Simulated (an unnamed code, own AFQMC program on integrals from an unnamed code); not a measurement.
# LiSe+ (triplet): quantum Monte Carlo beside coupled cluster, cc-pVDZ

Aim: compute LiSe+ (triplet) with auxiliary-field quantum Monte Carlo on the same integrals as coupled cluster, and set the energies side by side.

Method: cc-pVDZ, frozen cores; program: unnamed code, Gaussian basis, and an in-house AFQMC program on its integrals; all values are calculated.

To be run: Full CI; PBE (unrestricted); r2SCAN (unrestricted); PBE0 (unrestricted); B3LYP (unrestricted); wB97M-V (unrestricted); B2PLYP (unrestricted); CCSD(T) on UHF; Full CI; Full CI (quintet); CCSDT(Q) on UHF; CCSD(T) on UHF; CCSD(T) on UHF; PBE (unrestricted); r2SCAN (unrestricted); PBE0 (unrestricted); B3LYP (unrestricted); wB97M-V (unrestricted); B2PLYP (unrestricted); Phaseless AFQMC, CISD trial on UHF; Free-projection AFQMC, CID trial on UHF; Free-projection AFQMC, CID trial on UHF.

4 further runs of the same task are left out: 4 that didn't finish.

### 1 What is computed

The geometry is a PBE0/def2-TZVP stationary point (not a proven minimum) of the parent state, kept for this charge and spin. No spin-orbit coupling is included. The filled d shell of Se may be among the frozen orbitals whatever the setting's name suggests; the logs give the count.

2 atoms, charge 1, spin multiplicity 3.

Atoms are counted from 1 here; the program's logs count them from 0.

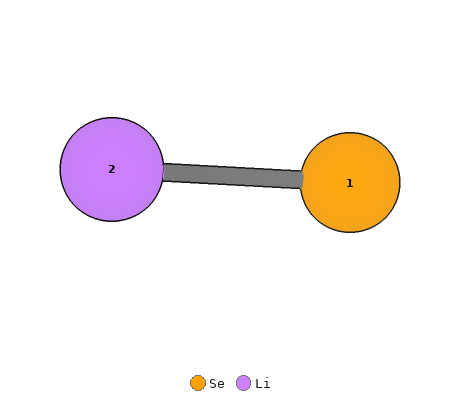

The geometry (selenium orange, lithium purple); atoms are numbered from 1 in the order of the file.

### 2 Full CI

in.yaml reads:

```yaml
crystal:
  periodic: [false, false, false]
  atoms:
    - {symbol: Se, position_ang: [0.000000, 0.000000, 0.000000]}
    - {symbol: Li, position_ang: [0.000000, 0.000000, 2.560600]}
basis:
  gaussian: {orbitals: cc-pVDZ}
total_charge: 1
magnetization: {spin_polarized: false, initial_magnetization: 2}
correlation: {method: fci, electrons: outside_noble_gas}
```

On the command line:

```sh
$ dft run in.yaml --threads 1 --pin off --events-out ev --progress --plain --max-ram 1843MiB
```

Output:

```text
Functional definition: HF
  name "HF"
  cite "Fock, Z. Phys. 61, 126 (1930) doi:10.1007/BF01340294"
  parent pbe
  exchange = exact_x
  correlation = 0
759 factors; integrals over basis functions are off by at most 2.2e-7 eV
mean field evaluation 1: about -65499.1423 eV, gradient 9.5e0 eV
mean field evaluation 2: about -65499.1489 eV, gradient 9.5e0 eV
mean field evaluation 4: about -65499.4300 eV, gradient 4.7e-1 eV
mean field evaluation 8: about -65499.4310 eV, gradient 2.2e-4 eV
mean field evaluation 16: about -65498.6354 eV, gradient 2.9e-6 eV
mean field evaluation 32: about -65498.6354 eV, gradient 8.4e-5 eV
mean field -65499.43100580 eV, -2407.0596923544 hartree, gradient 2.7e-6 eV, S^2 2.000000; 7 other end points of the search recorded, 0 dependent functions left out
mean field evaluation 64: about -65498.8016 eV, gradient 6.6e-1 eV
determinant -65499.43100580 eV, -2407.0596923544 hartree, with singles and doubles -65501.96047326 eV, -2407.1526485687 hartree
determinant -65498.63535339 eV, -2407.0304526675 hartree, with singles and doubles -65501.16740299 eV, -2407.1235037739 hartree
15 core orbitals not correlated: weight in the atoms' cores, before any rotation towards them, 1.000 or more for the frozen orbitals, at most 0.000 for the correlated occupied ones
reference -65499.43100580 eV, -2407.0596923544 hartree; 4, 2 occupied and 22, 24 virtual orbitals, 759 factors
state -65502.01287387 eV, -2407.1545742557 hartree
Total energy: -65502.01287387 eV, -2407.1545742557 hartree
```

Run time: 9.5 s. Hardware: 1 thread of Intel Xeon 6975P-C (Granite Rapids), shared host; peak memory 0.27 GiB.

From the report: 1,689,344 determinants, symmetry A2.

### 3 PBE (unrestricted)

Changes to in.yaml since step 2:

```diff
@@ -8,3 +8,4 @@
 total_charge: 1
-magnetization: {spin_polarized: false, initial_magnetization: 2}
-correlation: {method: fci, electrons: outside_noble_gas}
+magnetization: {spin_polarized: true, initial_magnetization: 2}
+hamiltonian: {xc: {name: PBE}}
+output: {orbitals: {seedname: orbitals}}
```

Same command.

Output:

```text
Functional definition: PBE
  name "PBE"
  cite "Perdew, Burke & Ernzerhof, Phys. Rev. Lett. 77, 3865 (1996) doi:10.1103/PhysRevLett.77.3865"
  parent pbe
  parameter kappa = 0.804
  parameter beta = 0.06672455060314922
  exchange = pbe_x(kappa = kappa, mu = beta*pi^2/3)
  correlation = pbe_c(beta = beta)
459 factors; integrals over basis functions are off by at most 3.4e-4 eV
mean field evaluation 1: about -65533.9494 eV, gradient 1.4e1 eV
mean field evaluation 2: about -65534.4308 eV, gradient 1.4e1 eV
mean field evaluation 4: about -65535.5561 eV, gradient 3.1e-1 eV
mean field evaluation 8: about -65535.5550 eV, gradient 5.5e-4 eV
mean field evaluation 16: about -65534.7594 eV, gradient 7.4e-2 eV
mean field evaluation 32: about -65535.4608 eV, gradient 8.4e-1 eV
mean field -65535.55498839 eV, -2408.3872242288 hartree, gradient 1.1e-5 eV, S^2 2.002524; 5 other end points of the search recorded, 0 dependent functions left out
reference -65535.55506683 eV, -2408.3872271114 hartree; 19, 17 occupied and 22, 24 virtual orbitals, 459 factors
Total energy: -65535.55506683 eV, -2408.3872271114 hartree
```

Wall time 1.3 s (1 thread of Intel Xeon 6975P-C (Granite Rapids), shared host).

From the report: ⟨S²⟩ of the determinant 2.003 (pure triplet: 2.00).

### 4 r2SCAN (unrestricted)

Changes to in.yaml since step 3:

```diff
@@ -9,3 +9,2 @@
 magnetization: {spin_polarized: true, initial_magnetization: 2}
-hamiltonian: {xc: {name: PBE}}
-output: {orbitals: {seedname: orbitals}}
+hamiltonian: {xc: {name: r2SCAN}}
```

Launched as before.

Output:

```text
Functional definition: r2SCAN
  name "r2SCAN"
  cite "Furness, Kaplan, Ning, Perdew & Sun, J. Phys. Chem. Lett. 11, 8208 (2020) doi:10.1021/acs.jpclett.0c02405"
  cite "Furness, Kaplan, Ning, Perdew & Sun, J. Phys. Chem. Lett. 11, 9248 (2020) doi:10.1021/acs.jpclett.0c03077"
  parent r2scan
  parameter k0 = 0.174
  parameter k1 = 0.065
  parameter a1 = 4.9479
  exchange = r2scan_x(k0 = k0, k1 = k1, a1 = a1)
  correlation = r2scan_c
459 factors; integrals over basis functions are off by at most 3.4e-4 eV
mean field evaluation 1: about -65544.3574 eV, gradient 1.3e1 eV
mean field evaluation 2: about -65545.1624 eV, gradient 1.0e1 eV
mean field evaluation 4: about -65545.6724 eV, gradient 1.5e-1 eV
mean field evaluation 8: about -65545.6706 eV, gradient 3.3e-3 eV
mean field evaluation 16: about -65544.7308 eV, gradient 4.2e0 eV
mean field -65545.67063606 eV, -2408.7589674238 hartree, gradient 2.2e-5 eV, S^2 2.004809; 4 other end points of the search recorded, 0 dependent functions left out
reference -65545.67066634 eV, -2408.7589685367 hartree; 19, 17 occupied and 22, 24 virtual orbitals, 459 factors
Total energy: -65545.67066634 eV, -2408.7589685367 hartree
```

Wall time 2.7 s (1 thread of Intel Xeon 6975P-C (Granite Rapids), shared host).

From the report: ⟨S²⟩ of the determinant 2.005 (pure triplet: 2.00).

### 5 PBE0 (unrestricted)

Changes to in.yaml since step 4:

```diff
@@ -9,2 +9,3 @@
 magnetization: {spin_polarized: true, initial_magnetization: 2}
-hamiltonian: {xc: {name: r2SCAN}}
+hamiltonian: {xc: {name: PBE0}}
+output: {orbitals: {seedname: orbitals}}
```

The command is unchanged.

Output:

```text
Functional definition: PBE0
  name "PBE0"
  cite "Adamo & Barone, J. Chem. Phys. 110, 6158 (1999) doi:10.1063/1.478522"
  cite "Perdew, Burke & Ernzerhof, Phys. Rev. Lett. 77, 3865 (1996) doi:10.1103/PhysRevLett.77.3865"
  parent pbe
  parameter a = 0.25
  parameter kappa = 0.804
  parameter beta = 0.06672455060314922
  exchange = (1 - a)*pbe_x(kappa = kappa, mu = beta*pi^2/3) + a*exact_x
  correlation = pbe_c(beta = beta)
459 factors; integrals over basis functions are off by at most 3.4e-4 eV
mean field evaluation 1: about -65536.7800 eV, gradient 1.2e1 eV
mean field evaluation 2: about -65537.5634 eV, gradient 8.2e0 eV
mean field evaluation 4: about -65537.8791 eV, gradient 3.2e-1 eV
mean field evaluation 8: about -65537.8862 eV, gradient 2.2e-3 eV
mean field evaluation 16: about -65537.8862 eV, gradient 2.7e-5 eV
mean field -65537.88622241 eV, -2408.4728954986 hartree, gradient 2.7e-5 eV, S^2 2.003469; 1 other end points of the search recorded, 0 dependent functions left out
reference -65537.88627593 eV, -2408.4728974658 hartree; 19, 17 occupied and 22, 24 virtual orbitals, 459 factors
Total energy: -65537.88627593 eV, -2408.4728974658 hartree
```

It took 0.87 s on 1 thread of Intel Xeon 6975P-C (Granite Rapids), shared host.

From the report: ⟨S²⟩ of the determinant 2.003 (pure triplet: 2.00).

### 6 B3LYP (unrestricted)

Changes to in.yaml since step 5:

```diff
@@ -9,3 +9,2 @@
 magnetization: {spin_polarized: true, initial_magnetization: 2}
-hamiltonian: {xc: {name: PBE0}}
-output: {orbitals: {seedname: orbitals}}
+hamiltonian: {xc: {name: B3LYP}}
```

Launched as before.

Output, shortened:

```text
Functional definition: B3LYP
  name "B3LYP"
  cite "Stephens, Devlin, Chabalowski & Frisch, J. Phys. Chem. 98, 11623 (1994) doi:10.1021/j100096a001"
  cite "Becke, Phys. Rev. A 38, 3098 (1988) doi:10.1103/PhysRevA.38.3098"
  cite "Lee, Yang & Parr, Phys. Rev. B 37, 785 (1988) doi:10.1103/PhysRevB.37.785"
  cite "Vosko, Wilk & Nusair, Can. J. Phys. 58, 1200 (1980) doi:10.1139/p80-159"
[...]
459 factors; integrals over basis functions are off by at most 3.4e-4 eV
[...]
mean field -65547.25618318 eV, -2408.8172352060 hartree, gradient 4.3e-5 eV, S^2 2.002599; 1 other end points of the search recorded, 0 dependent functions left out
reference -65547.25647700 eV, -2408.8172460036 hartree; 19, 17 occupied and 22, 24 virtual orbitals, 459 factors
Total energy: -65547.25647700 eV, -2408.8172460036 hartree
```

It took 0.81 s on 1 thread of Intel Xeon 6975P-C (Granite Rapids), shared host.

From the report: ⟨S²⟩ of the determinant 2.003 (pure triplet: 2.00).

### 7 wB97M-V (unrestricted)

Changes to in.yaml since step 6:

```diff
@@ -9,2 +9,3 @@
 magnetization: {spin_polarized: true, initial_magnetization: 2}
-hamiltonian: {xc: {name: B3LYP}}
+hamiltonian: {xc: {name: wB97M-V}}
+output: {orbitals: {seedname: orbitals}}
```

Same command.

Output, shortened:

```text
Functional definition: wB97M-V
  name "wB97M-V"
  cite "Mardirossian & Head-Gordon, J. Chem. Phys. 144, 214110 (2016) doi:10.1063/1.4952647"
  cite "Becke, J. Chem. Phys. 107, 8554 (1997) doi:10.1063/1.475007"
  cite "Vydrov & Van Voorhis, J. Chem. Phys. 133, 244103 (2010) doi:10.1063/1.3521275"
  # Of w^i u^j: cxij and so on, Table III.
[...]
  gx(w, u) = 1 - cx + cx01*u + cx10*w
  gss(w, u) = css00 + css04*u^4 + css10*w + css20*w^2 + css43*w^4*u^3
  gos(w, u) = cos00 + cos10*w + (cos20 + cos21*u)*w^2 + (cos60 + cos61*u)*w^6
[...]
      + integral(e_c_pw_mod_opposite_spin*gos(b97_w_opposite, b97_u_opposite)) + vv10(b, c)
459 factors; integrals over basis functions are off by at most 3.4e-4 eV
152 factors; integrals over basis functions are off by at most 2.3e-5 eV
[...]
mean field -65542.43724920 eV, -2408.6401426486 hartree, gradient 1.7e-5 eV, S^2 2.002743; 1 other end points of the search recorded, 0 dependent functions left out
reference -65542.43733126 eV, -2408.6401456641 hartree; 19, 17 occupied and 22, 24 virtual orbitals, 459 factors
Total energy: -65542.43733126 eV, -2408.6401456641 hartree
```

It took 3.1 s on 1 thread of Intel Xeon 6975P-C (Granite Rapids), shared host.

From the report: ⟨S²⟩ of the determinant 2.003 (pure triplet: 2.00).

### 8 B2PLYP (unrestricted)

Changes to in.yaml since step 7:

```diff
@@ -9,3 +9,3 @@
 magnetization: {spin_polarized: true, initial_magnetization: 2}
-hamiltonian: {xc: {name: wB97M-V}}
-output: {orbitals: {seedname: orbitals}}
+hamiltonian: {xc: {name: B2PLYP}}
+correlation: {electrons: outside_noble_gas}
```

The command is unchanged.

Output, shortened:

```text
Functional definition: B2PLYP
  name "B2PLYP"
  cite "Grimme, J. Chem. Phys. 124, 034108 (2006) doi:10.1063/1.2148954"
  cite "Becke, Phys. Rev. A 38, 3098 (1988) doi:10.1103/PhysRevA.38.3098"
  cite "Lee, Yang & Parr, Phys. Rev. B 37, 785 (1988) doi:10.1103/PhysRevB.37.785"
[...]
459 factors; integrals over basis functions are off by at most 3.4e-4 eV
[...]
mean field -65533.67857102 eV, -2408.3182671622 hartree, gradient 1.9e-6 eV, S^2 2.004511; 2 other end points of the search recorded, 0 dependent functions left out
15 core orbitals not correlated: weight in the atoms' cores, before any rotation towards them, 1.000 or more for the frozen orbitals, at most 0.000 for the correlated occupied ones
reference -65533.67874715 eV, -2408.3182736349 hartree; 4, 2 occupied and 22, 24 virtual orbitals, 459 factors
second order -2.46521273 eV of doubles, -0.00000000 eV of singles
Total energy: -65534.34435459 eV, -2408.3427342570 hartree
```

It took 1.4 s on 1 thread of Intel Xeon 6975P-C (Granite Rapids), shared host.

From the report: ⟨S²⟩ of the determinant 2.005 (pure triplet: 2.00).

### 9 CCSD(T) on UHF

Changes to in.yaml since step 8:

```diff
@@ -9,3 +9,2 @@
 magnetization: {spin_polarized: true, initial_magnetization: 2}
-hamiltonian: {xc: {name: B2PLYP}}
-correlation: {electrons: outside_noble_gas}
+correlation: {method: ccsd_t, electrons: outside_noble_gas, hamiltonian_folder: ham}
```

Launched as before.

Output, shortened:

```text
Functional definition: HF
  name "HF"
  cite "Fock, Z. Phys. 61, 126 (1930) doi:10.1007/BF01340294"
  parent pbe
[...]
459 factors; integrals over basis functions are off by at most 3.4e-4 eV
[...]
mean field -65499.54696307 eV, -2407.0639537052 hartree, gradient 6.4e-6 eV, S^2 2.009237; 8 other end points of the search recorded, 0 dependent functions left out
determinant -65499.54696307 eV, -2407.0639537052 hartree, with singles and doubles -65501.97028042 eV, -2407.1530089755 hartree
determinant -65498.73390649 eV, -2407.0340744270 hartree, with singles and doubles -65501.17560455 eV, -2407.1238051759 hartree
15 core orbitals not correlated: weight in the atoms' cores, before any rotation towards them, 1.000 or more for the frozen orbitals, at most 0.000 for the correlated occupied ones
reference -65499.54696307 eV, -2407.0639537052 hartree; 4, 2 occupied and 22, 24 virtual orbitals, 459 factors
second order -1.98558075 eV of doubles, -0.00000000 eV of singles
cycle   1  -2.42492641 eV  change   -4.2e-2 eV  update   1.1e-2
[...]
cycle   9  -2.42917576 eV  change   -2.1e-7 eV  update   4.0e-6
perturbative correction -0.03385542 eV, -0.0012441636 hartree
Total energy: -65502.00999424 eV, -2407.1544684314 hartree
```

Wall time 1.4 s (1 thread of Intel Xeon 6975P-C (Granite Rapids), shared host).

From the report: ⟨S²⟩ of the determinant 2.009 (pure triplet: 2.00); correlation -2.4630 eV; T1 0.008; largest double amplitude 0.04.

This run also writes the integrals to the folder ham.

### 10 Full CI

in.yaml reads:

```yaml
hamiltonian:
  integrals:
    folder: ../ham
correlation: {method: fci}
```

Launched as before.

Output:

```text
Functional definition: HF
  name "HF"
  cite "Fock, Z. Phys. 61, 126 (1930) doi:10.1007/BF01340294"
  parent pbe
  exchange = exact_x
  correlation = 0
reference -65499.54696307 eV, -2407.0639537052 hartree; 4, 2 occupied and 22, 24 virtual orbitals, 459 factors
state -65502.02086691 eV, -2407.1548679947 hartree
Total energy: -65502.02086691 eV, -2407.1548679947 hartree
```

It took 53 s on 1 thread of Intel Xeon 6975P-C (Granite Rapids), shared host; peak memory 0.29 GiB.

From the report: 1,216,796 determinants.

### 11 Full CI (quintet)

in.yaml reads:

```yaml
crystal:
  periodic: [false, false, false]
  atoms:
    - {symbol: Se, position_ang: [0.000000, 0.000000, 0.000000]}
    - {symbol: Li, position_ang: [0.000000, 0.000000, 2.560600]}
basis:
  gaussian: {orbitals: cc-pVDZ}
total_charge: 1
magnetization: {spin_polarized: false, initial_magnetization: 4}
correlation: {method: fci, electrons: outside_noble_gas}
```

Launched as before.

Output:

```text
Functional definition: HF
  name "HF"
  cite "Fock, Z. Phys. 61, 126 (1930) doi:10.1007/BF01340294"
  parent pbe
  exchange = exact_x
  correlation = 0
759 factors; integrals over basis functions are off by at most 2.2e-7 eV
mean field evaluation 1: about -65493.5673 eV, gradient 5.8e0 eV
mean field evaluation 2: about -65493.5747 eV, gradient 5.8e0 eV
mean field evaluation 4: about -65493.9433 eV, gradient 3.6e-1 eV
mean field evaluation 8: about -65493.9452 eV, gradient 4.0e-3 eV
mean field evaluation 16: about -65493.3359 eV, gradient 2.4e0 eV
mean field -65493.94516512 eV, -2406.8580914276 hartree, gradient 1.8e-6 eV, S^2 6.000000; 2 other end points of the search recorded, 0 dependent functions left out
mean field evaluation 32: about -65493.8663 eV, gradient 1.5e0 eV
15 core orbitals not correlated: weight in the atoms' cores, before any rotation towards them, 1.000 or more for the frozen orbitals, at most 0.000 for the correlated occupied ones
reference -65493.94516512 eV, -2406.8580914276 hartree; 5, 1 occupied and 21, 25 virtual orbitals, 759 factors
state -65496.09776340 eV, -2406.9371979552 hartree
Total energy: -65496.09776340 eV, -2406.9371979552 hartree
```

It took 17 s on 1 thread of Intel Xeon 6975P-C (Granite Rapids), shared host.

From the report: 429,776 determinants, symmetry A2.

### 12 CCSDT(Q) on UHF

Changes to in.yaml since step 11:

```diff
@@ -8,3 +8,3 @@
 total_charge: 1
-magnetization: {spin_polarized: false, initial_magnetization: 4}
-correlation: {method: fci, electrons: outside_noble_gas}
+magnetization: {spin_polarized: true, initial_magnetization: 2}
+correlation: {method: ccsdt_q, electrons: outside_noble_gas}
```

Same command.

Output, shortened:

```text
Functional definition: HF
  name "HF"
  cite "Fock, Z. Phys. 61, 126 (1930) doi:10.1007/BF01340294"
  parent pbe
[...]
759 factors; integrals over basis functions are off by at most 2.2e-7 eV
[...]
mean field -65499.54697089 eV, -2407.0639539926 hartree, gradient 6.5e-6 eV, S^2 2.009237; 7 other end points of the search recorded, 0 dependent functions left out
determinant -65499.54697089 eV, -2407.0639539926 hartree, with singles and doubles -65501.97029090 eV, -2407.1530093603 hartree
determinant -65498.73391306 eV, -2407.0340746686 hartree, with singles and doubles -65501.17561132 eV, -2407.1238054247 hartree
15 core orbitals not correlated: weight in the atoms' cores, before any rotation towards them, 1.000 or more for the frozen orbitals, at most 0.000 for the correlated occupied ones
reference -65499.54697089 eV, -2407.0639539926 hartree; 4, 2 occupied and 22, 24 virtual orbitals, 759 factors
second order -1.98558346 eV of doubles, -0.00000000 eV of singles
cycle   1  -2.32425972 eV  change   -3.4e-1 eV  update   4.3e-2
[...]
cycle  16  -2.47085132 eV  change    2.1e-8 eV  update   3.8e-7
perturbative correction -0.00249467 eV, -0.0000916776 hartree
Total energy: -65502.02031688 eV, -2407.1548477815 hartree
```

Wall time 2.6 s (1 thread of Intel Xeon 6975P-C (Granite Rapids), shared host).

From the report: ⟨S²⟩ of the determinant 2.009 (pure triplet: 2.00); correlation -2.4733 eV; T1 0.009; largest double amplitude 0.04.

### 13 CCSD(T) on UHF

in.yaml reads:

```yaml
crystal:
  periodic: [false, false, false]
  atoms:
    - {symbol: Se, position_ang: [0.000000, 0.000000, 0.000000]}
    - {symbol: Li, position_ang: [0.000000, 0.000000, 2.560600]}
basis:
  gaussian: {orbitals: def2-TZVPP}
total_charge: 1
magnetization: {spin_polarized: true, initial_magnetization: 2}
correlation: {method: ccsd_t, electrons: outside_noble_gas}
```

The command is unchanged.

Output, shortened:

```text
Functional definition: HF
  name "HF"
  cite "Fock, Z. Phys. 61, 126 (1930) doi:10.1007/BF01340294"
  parent pbe
[...]
470 factors; integrals over basis functions are off by at most 1.1e-3 eV
[...]
mean field -65500.37771377 eV, -2407.0944832304 hartree, gradient 3.0e-6 eV, S^2 2.011819; 7 other end points of the search recorded, 0 dependent functions left out
determinant -65500.37771377 eV, -2407.0944832304 hartree, with singles and doubles -65503.60832918 eV, -2407.2132061569 hartree
determinant -65499.60325786 eV, -2407.0660225007 hartree, with singles and doubles -65502.87400519 eV, -2407.1862202482 hartree
15 core orbitals not correlated: weight in the atoms' cores, before any rotation towards them, 1.000 or more for the frozen orbitals, at most 0.000 for the correlated occupied ones
reference -65500.37771377 eV, -2407.0944832304 hartree; 4, 2 occupied and 48, 50 virtual orbitals, 470 factors
second order -2.70644080 eV of doubles, -0.00000000 eV of singles
cycle   1  -3.21739795 eV  change   -1.2e-1 eV  update   1.0e-2
[...]
cycle   9  -3.22296672 eV  change   -6.9e-7 eV  update   3.1e-6
perturbative correction -0.10066430 eV, -0.0036993448 hartree
Total energy: -65503.70134479 eV, -2407.2166244174 hartree
```

Run time: 2.3 s. Hardware: 1 thread of Intel Xeon 6975P-C (Granite Rapids), shared host.

From the report: ⟨S²⟩ of the determinant 2.012 (pure triplet: 2.00); correlation -3.3236 eV; T1 0.009; largest double amplitude 0.04.

### 14 CCSD(T) on UHF

Changes to in.yaml since step 13:

```diff
@@ -6,3 +6,3 @@
 basis:
-  gaussian: {orbitals: def2-TZVPP}
+  gaussian: {orbitals: "def2-QZVPP.json"}
 total_charge: 1
```

Same command.

Output, shortened:

```text
Functional definition: HF
  name "HF"
  cite "Fock, Z. Phys. 61, 126 (1930) doi:10.1007/BF01340294"
  parent pbe
[...]
789 factors; integrals over basis functions are off by at most 7.7e-4 eV
[...]
mean field -65501.68811306 eV, -2407.1426395162 hartree, gradient 2.5e-6 eV, S^2 2.012648; 10 other end points of the search recorded, 0 dependent functions left out
determinant -65501.68811306 eV, -2407.1426395162 hartree, with singles and doubles -65505.21370022 eV, -2407.2722024547 hartree
determinant -65500.93062468 eV, -2407.1148023317 hartree, with singles and doubles -65504.49126195 eV, -2407.2456533379 hartree
15 core orbitals not correlated: weight in the atoms' cores, before any rotation towards them, 1.000 or more for the frozen orbitals, at most 0.000 for the correlated occupied ones
reference -65501.68811306 eV, -2407.1426395162 hartree; 4, 2 occupied and 105, 107 virtual orbitals, 789 factors
second order -2.98558467 eV of doubles, -0.00000000 eV of singles
cycle   1  -3.45919632 eV  change   -3.1e-1 eV  update   1.4e-2
[...]
cycle   9  -3.46639962 eV  change    1.1e-6 eV  update   3.7e-6
perturbative correction -0.12272503 eV, -0.0045100617 hartree
Total energy: -65505.27723771 eV, -2407.2745374142 hartree
```

Wall time 13 s (1 thread of Intel Xeon 6975P-C (Granite Rapids), shared host); peak memory 0.66 GiB.

From the report: ⟨S²⟩ of the determinant 2.013 (pure triplet: 2.00); correlation -3.5891 eV; T1 0.009; largest double amplitude 0.04.

(Continued in part 2 of 2.)
